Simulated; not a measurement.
## Geometry relaxation of BiTeBr (part 1 of 2)

BiTeBr (slab, 6 atoms in the cell), computed with DFT PBE+D3(BJ), scalar-relativistic, plane waves, PAW, no spin polarisation.

The structure derives from a Materials Project entry. The input holds or restrains some coordinates. Forces given for the steps count only the free coordinates. Figures and captions count atoms from 1; the log counts them from 0 in places.

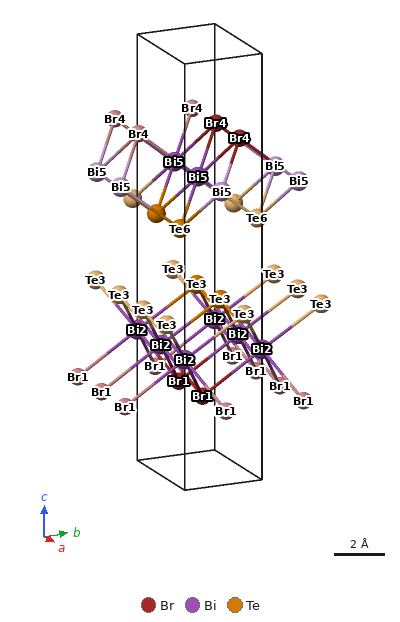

**Figure 1.** The starting structure (ball-and-stick view of the 2 × 1 repeat of the cell, with the vacuum cut short, seen slightly off an axis; neighbours outside the cell are drawn fainter; atoms are numbered from 1 in the order of the input). An atom can appear more than once, as a periodic image. Near neighbours in the periodic cell (some may lie outside the picture): Br has 3 Bi at 3.08 Å; Bi has 3 Br at 3.08 Å and 3 Te at 3.04 Å; Te has 3 Bi at 3.04 Å.

**Input file**
```yaml
crystal:
  lattice:
    - [4.2723399201, 0.0, 0.0]
    - [-2.1361699601, 3.6999549044, 0.0]
    - [0.0, 0.0, 24.7172374305]
  atoms:
    - { symbol: Br, position: [0.6666666667, 0.3333333333, 0.1820591809] }
    - { symbol: Bi, position: [0.0, 0.0, 0.256412377] }
    - { symbol: Te, position: [0.3333333333, 0.6666666667, 0.3282124073] }
    - { symbol: Br, position: [0.7777777778, 0.7777777778, 0.6037808197] }
    - { symbol: Bi, position: [0.1111111111, 0.4444444444, 0.5294264576] }
    - { symbol: Te, position: [0.4444444444, 1.1111111111, 0.4576305354] }
basis:
  ecutwfc: 420
kpoints:
  mp_grid: { grid: [6, 6, 1] }
hamiltonian:
  xc: pbe
  dispersion: d3bj
scf:
  occupations: { method: gaussian, width: 0.05 }
output:
  forces: true
  eigenvalues: true
relax:
  adjacent_minimum: "off"
  f_tol: 0.003
  max_steps: 20
  constraints: [{ site: 0 }, { sites: [1, 2, 3, 4, 5], fix: xy }]
efield:
  axis: 3
  dipole_correction: true
  ramp_width: 0.04
```

Machine: 1 thread of Intel Xeon @ 2.50GHz (Skylake/Cascade Lake), 32 GiB of memory available, shared host.

Launch command:
```bash
dft run input.yaml --threads 1 --pin off --max-ram 3072MiB --backend cpu --events-out ev --progress --plain --runs-dir out
```

**What the program printed**
```
Engine: dft, x86_64-unknown-linux-gnu
Pseudopotentials: kind: paw
Pseudopotential: Br, paw, valence charge 7, recommended cutoff 420 eV (normal), Br.paw
Pseudopotential: Bi, paw, valence charge 15, recommended cutoff 420 eV (normal), Bi.paw
Pseudopotential: Te, paw, valence charge 16, recommended cutoff 420 eV (normal), Te.paw
Functional definition: PBE
  parameter kappa = 0.804
  parameter beta = 0.06672455060314922
  exchange = pbe_x(kappa = kappa, mu = beta*pi^2/3)
  correlation = pbe_c(beta = beta)
Crystal: 6 atoms, lattice volume = 390.717 Å³
Basis set: ecut = 420 eV, 7613 PW (Γ), exchange–correlation on 60×60×360 points (8 copies of the dense FFT grid, shifted against one another)
Bands: 46, of which v1, the nominal top of the filled ones, is band 38 counted from 1 (37 counted from 0)
Symmetry: 1 space group operations
Space group: P1 (ITA 1), of the structure as read, at distance tolerance 7.3e-5 Å
k-points: 20 of 36 (time reversal used)
Non-local potential: Br, projectors of the file, l = 0: 2, l = 1: 2, l = 2: 2
Non-local potential: Bi, projectors of the file, l = 0: 2, l = 1: 2, l = 2: 2, l = 3: 2
Non-local potential: Te, projectors of the file, l = 0: 2, l = 1: 2, l = 2: 2, l = 3: 2
PAW form: soft (Blöchl's): semilocal exchange-correlation on the pseudo side does not see the compensation charge
PAW one-centre angular grid: Br, 110 points (default); XC on 64 Gauss nodes
PAW one-centre angular grid: Bi, 590 points (default); XC on 64 Gauss nodes
PAW one-centre angular grid: Te, 590 points (default); XC on 64 Gauss nodes
Initial density: superposition of atomic densities (neutral atoms: chi_scale 0, normalization atom), corrected by the library's trained network
Initial wavefunctions: pseudopotential atomic-orbital guess
Functional: x = pbe(κ = 0.804, μ = 0.2195149727645171), c = pbe(β = 0.06672455060314922)
SCF iter   1: F=—  HF=-44324.115807 eV  |F-HF|=—  |Δ(HF+E_count)|=         —  Δρ=1.29e-3  dr2=8.36e-2  ethr=1.77e-3  p=-0.003 e·Å  D=-1.34e-3 V/Å  ΔV_dip=0.03 eV  dr2_dipole=4.87e-4  V_vac-E_F(+/−)=5.64/5.61 eV  ⟨swp⟩=12.8  Hψ=4865  notcnv=0
efield: sawtooth ramp at fractional position 0.8729 (placed from the atoms, in the widest stretch of the axis that holds none; the zero of the levels goes with the place), width 0.0400; the density the first Hamiltonian is built on has a dipole p = -0.003 e·Å; the dipole correction subtracts the counter field D = -1.34e-3 V/Å, which shifts the + side's vacuum level by +0.03 eV against the − side's; the planar-averaged density in the ramp window peaks in size at 2.3e-5 e/Å³
preconditioner: auto → Resta (q_TF=auto, 2.077 Å⁻¹)  ε∞=2.6  [insulator: Δε(μ)=1.182 eV  Ē_g=8.791 eV  σ=0.050 eV  W_gap=1.00  n_scr=70 (ndim 8)  ℏωp=11.3 eV  f_vac=0.466  D(μ)=0.00/eV (n_scr^D=0)  ε∞_Penn≈2.6  vacuum switching on, ρ_ref=5.6e-3 e/Å³]
SCF iter   2: F=—  HF=-44324.125282 eV  |F-HF|=—  |Δ(HF+E_count)|=   9.48e-3  Δρ=1.91e-3  dr2=1.43e-1  ethr=1.10e-4  p=0.006 e·Å  D=2.85e-3 V/Å  ΔV_dip=-0.07 eV  dr2_dipole=1.30e-3  V_vac-E_F(+/−)=5.33/5.40 eV  ⟨swp⟩=3.4  Hψ=1730  notcnv=0  defer=40
SCF iter   3: F=—  HF=-44324.112583 eV  |F-HF|=—  |Δ(HF+E_count)|=   1.27e-2  Δρ=4.11e-4  dr2=1.09e-3  ethr=1.10e-4  p=-0.000 e·Å  D=-8.74e-5 V/Å  ΔV_dip=0.00 eV  dr2_dipole=7.11e-5  V_vac-E_F(+/−)=5.47/5.47 eV  ⟨swp⟩=3.0  Hψ=1096  notcnv=0  defer=40
SCF iter   4: F=—  HF=-44324.113308 eV  |F-HF|=—  |Δ(HF+E_count)|=   7.25e-4  Δρ=2.32e-4  dr2=1.62e-3  ethr=1.44e-6  p=0.006 e·Å  D=2.57e-3 V/Å  ΔV_dip=-0.06 eV  dr2_dipole=7.92e-4  V_vac-E_F(+/−)=5.40/5.46 eV  ⟨swp⟩=2.1  Hψ=1534  notcnv=0  defer=40
SCF iter   5: F=—  HF=-44324.113226 eV  |F-HF|=—  |Δ(HF+E_count)|=   8.19e-5  Δρ=1.49e-4  dr2=6.85e-4  ethr=1.44e-6  p=-0.001 e·Å  D=-6.74e-4 V/Å  ΔV_dip=0.02 eV  dr2_dipole=4.09e-4  V_vac-E_F(+/−)=5.43/5.41 eV  ⟨swp⟩=2.0  Hψ=1059  notcnv=0  defer=40
SCF iter   6: F=—  HF=-44324.113158 eV  |F-HF|=—  |Δ(HF+E_count)|=   6.84e-5  Δρ=5.43e-5  dr2=3.91e-5  ethr=9.02e-7  p=0.001 e·Å  D=4.22e-4 V/Å  ΔV_dip=-0.01 eV  dr2_dipole=1.71e-5  V_vac-E_F(+/−)=5.42/5.43 eV  ⟨swp⟩=1.2  Hψ=894  notcnv=0  defer=40
SCF iter   7: F=—  HF=-44324.112926 eV  |F-HF|=—  |Δ(HF+E_count)|=   2.31e-4  Δρ=1.91e-5  dr2=3.01e-6  ethr=5.14e-8  p=0.001 e·Å  D=6.46e-4 V/Å  ΔV_dip=-0.02 eV  dr2_dipole=7.41e-7  V_vac-E_F(+/−)=5.41/5.43 eV  ⟨swp⟩=2.0  Hψ=1135  notcnv=0  defer=40
iter 8 did not close the SCF: its close was put off until two iterations running show no level that it waits for move by more than its bar (scf_convergence_deferred on its scf_iter line)
SCF iter   8: F=-44324.112928 eV  HF=-44324.112928 eV  |F-HF|=9.06e-8  |Δ(HF+E_count)|=   1.41e-6  Δρ=3.94e-6  dr2=1.20e-7  ethr=2.96e-10  p=0.001 e·Å  D=6.92e-4 V/Å  ΔV_dip=-0.02 eV  dr2_dipole=9.04e-9  V_vac-E_F(+/−)=5.41/5.43 eV  ⟨swp⟩=12.2  Hψ=5275  notcnv=0
iter 9 did not close the SCF: its close was put off until two iterations running show no level that it waits for move by more than its bar (scf_convergence_deferred on its scf_iter line)
SCF iter   9: F=-44324.112928 eV  HF=-44324.112928 eV  |F-HF|=1.11e-9  |Δ(HF+E_count)|=   1.42e-7  Δρ=1.19e-6  dr2=1.40e-8  ethr=1.58e-10  p=0.002 e·Å  D=6.97e-4 V/Å  ΔV_dip=-0.02 eV  dr2_dipole=9.54e-10  V_vac-E_F(+/−)=5.41/5.43 eV  ⟨swp⟩=4.0  Hψ=3125  notcnv=0
SCF iter  10: F=-44324.112928 eV  HF=-44324.112928 eV  |F-HF|=7.28e-12  |Δ(HF+E_count)|=   6.82e-9  Δρ=4.17e-7  dr2=1.63e-9  ethr=1.85e-11  p=0.002 e·Å  D=7.00e-4 V/Å  ΔV_dip=-0.02 eV  dr2_dipole=4.50e-12  V_vac-E_F(+/−)=5.41/5.43 eV  ⟨swp⟩=2.7  Hψ=2544  notcnv=0
SCF 1 converged in 10 iterations: F = -44324.112928 eV  dr2 = 1.63e-9
  greatest PAW one-centre occupation: 0.998 electrons in one spin orbital (limit 2), on the Te atom at site 2 (counted from 0), in its partial waves of l = 2
relax step   1: F+E_penalty+E_count = -44324.11292798 eV  Δ(F+E_penalty+E_count) = +0.000e0 eV  max|allowed force component| = 3.344e-2 eV/Å  Δτ_max = 0.0000 Å  (10 SCF iters, dr2 threshold 2.25e-7 eV, accepted)
Initial density: handed on by an earlier stage of this run
Initial wavefunctions: those handed on with the density
iter 1 solved again at ethr=3.44e-6 eV; its pass at ethr=3.10e-3 eV (dr2=2.61e-3 eV) is discarded
SCF iter   1: F=—  HF=-44324.114451 eV  |F-HF|=—  |Δ(HF+E_count)|=         —  Δρ=7.86e-4  dr2=2.58e-3  ethr=3.44e-6  p=0.002 e·Å  D=7.02e-4 V/Å  ΔV_dip=-0.02 eV  dr2_dipole=3.19e-6  V_vac-E_F(+/−)=5.43/5.45 eV  ⟨swp⟩=3.0  Hψ=3211  notcnv=0  defer=40
efield: sawtooth ramp at fractional position 0.8729 (handed on by an earlier solve), width 0.0400; the density the first Hamiltonian is built on has a dipole p = 0.002 e·Å; the dipole correction subtracts the counter field D = 7.02e-4 V/Å, which shifts the + side's vacuum level by -0.02 eV against the − side's; the planar-averaged density in the ramp window peaks in size at 4.6e-6 e/Å³
preconditioner: auto → Resta (q_TF=auto, 2.077 Å⁻¹)  ε∞=2.6  [insulator: Δε(μ)=1.193 eV  Ē_g=8.810 eV  σ=0.050 eV  W_gap=1.00  n_scr=70 (ndim 8)  ℏωp=11.3 eV  f_vac=0.465  D(μ)=0.00/eV (n_scr^D=0)  ε∞_Penn≈2.6  vacuum switching on, ρ_ref=5.6e-3 e/Å³]
SCF iter   2: F=—  HF=-44324.114500 eV  |F-HF|=—  |Δ(HF+E_count)|=   4.91e-5  Δρ=5.31e-4  dr2=1.87e-3  ethr=3.40e-6  p=0.002 e·Å  D=9.73e-4 V/Å  ΔV_dip=-0.02 eV  dr2_dipole=5.79e-5  V_vac-E_F(+/−)=5.41/5.43 eV  ⟨swp⟩=1.9  Hψ=924  notcnv=0  defer=40
SCF iter   3: F=—  HF=-44324.114777 eV  |F-HF|=—  |Δ(HF+E_count)|=   2.77e-4  Δρ=2.80e-4  dr2=3.46e-3  ethr=2.46e-6  p=-0.001 e·Å  D=-6.53e-4 V/Å  ΔV_dip=0.02 eV  dr2_dipole=2.32e-4  V_vac-E_F(+/−)=5.46/5.44 eV  ⟨swp⟩=2.0  Hψ=1059  notcnv=0  defer=40
SCF iter   4: F=—  HF=-44324.114501 eV  |F-HF|=—  |Δ(HF+E_count)|=   2.76e-4  Δρ=6.74e-5  dr2=5.11e-5  ethr=2.46e-6  p=0.001 e·Å  D=6.77e-4 V/Å  ΔV_dip=-0.02 eV  dr2_dipole=2.05e-5  V_vac-E_F(+/−)=5.42/5.44 eV  ⟨swp⟩=1.9  Hψ=935  notcnv=0  defer=40
SCF iter   5: F=—  HF=-44324.114253 eV  |F-HF|=—  |Δ(HF+E_count)|=   2.48e-4  Δρ=4.06e-5  dr2=2.56e-5  ethr=6.73e-8  p=0.000 e·Å  D=1.43e-4 V/Å  ΔV_dip=-0.00 eV  dr2_dipole=1.26e-5  V_vac-E_F(+/−)=5.43/5.43 eV  ⟨swp⟩=2.0  Hψ=1124  notcnv=0  defer=40
SCF iter   6: F=—  HF=-44324.114253 eV  |F-HF|=—  |Δ(HF+E_count)|=   5.46e-7  Δρ=2.17e-5  dr2=4.09e-6  ethr=3.37e-8  p=0.001 e·Å  D=3.13e-4 V/Å  ΔV_dip=-0.01 eV  dr2_dipole=1.64e-6  V_vac-E_F(+/−)=5.43/5.43 eV  ⟨swp⟩=1.1  Hψ=881  notcnv=0  defer=40
SCF iter   7: F=—  HF=-44324.114253 eV  |F-HF|=—  |Δ(HF+E_count)|=   6.20e-7  Δρ=6.87e-6  dr2=2.59e-7  ethr=5.38e-9  p=0.001 e·Å  D=3.94e-4 V/Å  ΔV_dip=-0.01 eV  dr2_dipole=6.48e-8  V_vac-E_F(+/−)=5.42/5.43 eV  ⟨swp⟩=2.0  Hψ=1116  notcnv=0  defer=40
SCF iter   8: F=-44324.114253 eV  HF=-44324.114253 eV  |F-HF|=5.84e-9  |Δ(HF+E_count)|=   1.71e-7  Δρ=1.33e-6  dr2=9.12e-9  ethr=9.19e-11  p=0.001 e·Å  D=4.07e-4 V/Å  ΔV_dip=-0.01 eV  dr2_dipole=1.98e-9  V_vac-E_F(+/−)=5.42/5.43 eV  ⟨swp⟩=13.2  Hψ=4194  notcnv=0
SCF 2 converged in 8 iterations: F = -44324.114253 eV  dr2 = 9.12e-9
relax step   2: F+E_penalty+E_count = -44324.11425339 eV  Δ(F+E_penalty+E_count) = -1.325e-3 eV  max|allowed force component| = 1.803e-2 eV/Å  Δτ_max = 0.0454 Å  (8 SCF iters, dr2 threshold 6.99e-8 eV, accepted)
SCF iter   1: F=—  HF=-44324.114652 eV  |F-HF|=—  |Δ(HF+E_count)|=         —  Δρ=5.53e-4  dr2=9.09e-4  ethr=1.65e-5  p=0.001 e·Å  D=4.08e-4 V/Å  ΔV_dip=-0.01 eV  dr2_dipole=3.60e-6  V_vac-E_F(+/−)=5.43/5.44 eV  ⟨swp⟩=3.7  Hψ=2591  notcnv=0  defer=40
efield: sawtooth ramp at fractional position 0.8729 (handed on by an earlier solve), width 0.0400; the density the first Hamiltonian is built on has a dipole p = 0.001 e·Å; the dipole correction subtracts the counter field D = 4.08e-4 V/Å, which shifts the + side's vacuum level by -0.01 eV against the − side's; the planar-averaged density in the ramp window peaks in size at 5.2e-6 e/Å³
preconditioner: auto → Resta (q_TF=auto, 2.077 Å⁻¹)  ε∞=2.6  [insulator: Δε(μ)=1.211 eV  Ē_g=8.808 eV  σ=0.050 eV  W_gap=1.00  n_scr=70 (ndim 8)  ℏωp=11.3 eV  f_vac=0.464  D(μ)=0.00/eV (n_scr^D=0)  ε∞_Penn≈2.6  vacuum switching on, ρ_ref=5.6e-3 e/Å³]
SCF iter   2: F=—  HF=-44324.114681 eV  |F-HF|=—  |Δ(HF+E_count)|=   2.86e-5  Δρ=3.33e-4  dr2=3.69e-4  ethr=1.20e-6  p=0.002 e·Å  D=7.23e-4 V/Å  ΔV_dip=-0.02 eV  dr2_dipole=3.02e-5  V_vac-E_F(+/−)=5.43/5.45 eV  ⟨swp⟩=1.8  Hψ=1156  notcnv=0  defer=40
SCF iter   3: F=—  HF=-44324.114790 eV  |F-HF|=—  |Δ(HF+E_count)|=   1.09e-4  Δρ=1.31e-4  dr2=7.18e-4  ethr=4.85e-7  p=-0.002 e·Å  D=-8.53e-4 V/Å  ΔV_dip=0.02 eV  dr2_dipole=3.27e-4  V_vac-E_F(+/−)=5.46/5.43 eV  ⟨swp⟩=2.0  Hψ=1118  notcnv=0  defer=40  recentre
SCF iter   4: F=—  HF=-44324.114725 eV  |F-HF|=—  |Δ(HF+E_count)|=   6.54e-5  Δρ=4.62e-5  dr2=3.73e-5  ethr=4.85e-7  p=0.002 e·Å  D=7.55e-4 V/Å  ΔV_dip=-0.02 eV  dr2_dipole=1.77e-5  V_vac-E_F(+/−)=5.43/5.45 eV  ⟨swp⟩=1.9  Hψ=1016  notcnv=0  defer=40
SCF iter   5: F=—  HF=-44324.114716 eV  |F-HF|=—  |Δ(HF+E_count)|=   8.58e-6  Δρ=2.47e-5  dr2=1.37e-5  ethr=4.90e-8  p=0.001 e·Å  D=3.44e-4 V/Å  ΔV_dip=-0.01 eV  dr2_dipole=1.70e-6  V_vac-E_F(+/−)=5.44/5.44 eV  ⟨swp⟩=2.0  Hψ=1143  notcnv=0  defer=40
SCF iter   6: F=—  HF=-44324.114471 eV  |F-HF|=—  |Δ(HF+E_count)|=   2.45e-4  Δρ=1.27e-5  dr2=4.49e-7  ethr=1.80e-8  p=0.001 e·Å  D=4.37e-4 V/Å  ΔV_dip=-0.01 eV  dr2_dipole=4.12e-9  V_vac-E_F(+/−)=5.44/5.45 eV  ⟨swp⟩=1.9  Hψ=909  notcnv=0  defer=40
SCF iter   7: F=—  HF=-44324.114471 eV  |F-HF|=—  |Δ(HF+E_count)|=   3.53e-7  Δρ=4.22e-6  dr2=5.32e-8  ethr=5.90e-10  p=0.001 e·Å  D=4.32e-4 V/Å  ΔV_dip=-0.01 eV  dr2_dipole=6.41e-9  V_vac-E_F(+/−)=5.44/5.45 eV  ⟨swp⟩=2.0  Hψ=1210  notcnv=0  defer=40
SCF iter   8: F=-44324.114471 eV  HF=-44324.114471 eV  |F-HF|=3.68e-9  |Δ(HF+E_count)|=   7.09e-8  Δρ=7.96e-7  dr2=2.53e-9  ethr=2.67e-11  p=0.001 e·Å  D=4.23e-4 V/Å  ΔV_dip=-0.01 eV  dr2_dipole=2.84e-11  V_vac-E_F(+/−)=5.44/5.45 eV  ⟨swp⟩=13.1  Hψ=4214  notcnv=0
SCF 3 converged in 8 iterations: F = -44324.114471 eV  dr2 = 2.53e-9
relax step   3: F+E_penalty+E_count = -44324.11447117 eV  Δ(F+E_penalty+E_count) = -2.178e-4 eV  max|allowed force component| = 1.596e-2 eV/Å  Δτ_max = 0.0329 Å  (8 SCF iters, dr2 threshold 2.03e-8 eV, accepted)
```

Timing: the PBE+D3(BJ) relaxation behind this (6 atoms in its input) took 2.4 min on one thread of Intel Xeon Platinum 8175M (Skylake/Cascade Lake). The machine was shared, so the time is rough. The program was a development build.
